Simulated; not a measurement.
# Simulated emission lines of CuI

Marshite (CuI), cubic, space group F4̄3m (No. 216); a = 6.063 Å. A PBEsol+U calculation by the program (a plane-wave cutoff of 420 eV and 8 × 8 × 8 k-points); the density of states was taken on 14 × 14 × 14 k-points. An effective U acts on Cu d (6 eV). Each emission line was made from the density of states around the emitting atom, broadened by 0.8 eV (Gaussian, full width), by the core hole's lifetime and by 0.05 eV more for each eV of depth, for the lifetime of the hole that is left in the band, without transition matrix elements; energies count from the valence-band top, not from the core level.

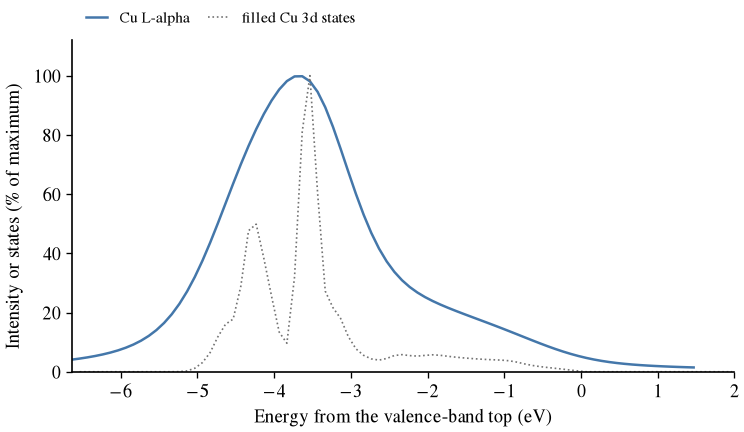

The maximum: Cu L-alpha at −3.7 eV. Each line shows only some of the states around its own atom: Cu L-alpha the d states of Cu.

The run has no spin–orbit coupling, which matters for I.

Run time: 12 s on 4 threads of Arm Neoverse N1, shared host (SCF, bands and DOS, PBEsol+U, CuI, 2 atoms, k-mesh 8×8×8, cutoff 420 eV, dense mesh 14×14×14).
